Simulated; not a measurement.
**LiH2: a trial structure relaxed**

Aim: relax a trial structure of LiH2 and see where it ends.

Program: an electronic-structure code. Level of theory: DFT PBE, scalar-relativistic, plane waves, PAW. These are calculated values, not measurements.

**1. Starting point**

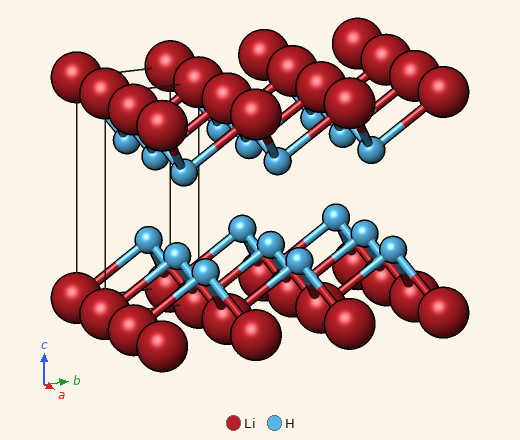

Start, viewed slightly off an axis; lithium red, hydrogen blue. 3×3×1 cells are drawn. Atoms on the faces are drawn again on the opposite ones.

Structure file:

```cif
data_structure
_symmetry_space_group_name_H-M 'P 1'
_symmetry_Int_Tables_number 1
_cell_length_a 2.7178
_cell_length_b 2.7178
_cell_length_c 4.7270
_cell_angle_alpha 90.000
_cell_angle_beta 90.000
_cell_angle_gamma 120.000
_cell_volume 30.24
loop_
_atom_site_label
_atom_site_type_symbol
_atom_site_fract_x
_atom_site_fract_y
_atom_site_fract_z
_atom_site_occupancy
Li1 Li 0.00000 0.00000 0.00000 1
H1 H 0.66667 0.33333 0.74681 1
H2 H 0.33333 0.66667 0.25319 1
```

A structure generator made this guess: species swapped into a database cell of ZrTe2 (P-3m1, No. 164), with Li on the Zr sites and H on the Te sites. Its size is a rough estimate.

**2. The guess as it stands, on a coarse mesh**

The input, input.yaml:

```yaml
crystal:
  lattice:
    - [2.71777195, 0.0, 0.0]
    - [-1.35888597, 2.35365955, 0.0]
    - [0.0, 0.0, 4.72701253]
  atoms:
    - { symbol: Li, position: [0.0, 0.0, 0.0] }
    - { symbol: H, position: [0.66666667, 0.33333333, 0.74681187] }
    - { symbol: H, position: [0.33333333, 0.66666667, 0.25318813] }
basis:
  ecutwfc: 420
kpoints:
  mp_grid: { grid: [9, 9, 4] }
hamiltonian:
  xc: pbe
scf:
  occupations: { method: gaussian, width: 0.1 }
  lower_state_search: "off"
output:
  forces: true
  stress: true
  eigenvalues: true
```

On the command line:

```bash
dft run input.yaml --threads 1 --pin off --max-ram 2048MiB --backend cpu --events-out ev --progress --plain --runs-dir out
```

Output (excerpt; [...] marks lines left out):

```text
Warning: RAYON_NUM_THREADS=1 ignored (pool sized by the plan → 1); use --threads N
[...]
Pseudopotentials: kind: paw
Pseudopotential: Li, paw, valence charge 3, recommended cutoff 420 eV (normal), Li.paw
Pseudopotential: H, paw, valence charge 1, recommended cutoff 420 eV (normal), H.paw
Functional definition: PBE
[...]
Crystal: 3 atoms, lattice volume = 30.237 Å³
Basis set: ecut = 420 eV, 597 PW (Γ), exchange–correlation on 40×40×64 points (8 copies of the dense FFT grid, shifted against one another)
Bands: 7, of which v1, the nominal top of the filled ones, is band 3 counted from 1 (2 counted from 0)
Symmetry: 12 space group operations
Space group: P-3m1 (ITA 164), of the structure as read, at distance tolerance 3.1e-5 Å
[...]
SCF converged after 6 iterations
Free energy (F): -234.701513 eV
[...]
E sigma→0 (E₀):  -234.698681 eV
Entropy (-TS):   -0.005664 eV (-1.888 meV/atom)
Fermi energy:    -1.897738 eV
[...]
--- Forces (eV/Å), atoms counted from 1 ---
  atom   1  Li    -0.00000000     0.00000000     0.00000000
  atom   2  H      0.00000000    -0.00000000     0.31870853
  atom   3  H      0.00000000     0.00000000    -0.31870853
[...]
--- Stress (GPa, compression-positive) ---
       -2.683622      -0.000000       0.000000
        0.000000      -2.683622       0.000000
       -0.000000       0.000000      -4.998229
  P = ⅓ Tr σ = -3.4552 GPa (-34.552 kbar)
--- Band table (eV; the first three rows and the last of 43) ---
  k-point 0: bands = ["-45.7777", "-6.6036", "-3.6374", "3.9663", "14.5493", "14.7374", "17.0186"]
[...]
```

It took 0.69 s on 1 thread of Arm Neoverse V2, shared host; peak memory 0.25 GiB.

From the probe: pressure -3.5 GPa, largest force 0.32 eV/Å, gap on this mesh none (metal). The coarse relaxation is skipped.

(Continued in part 2 of 3.)
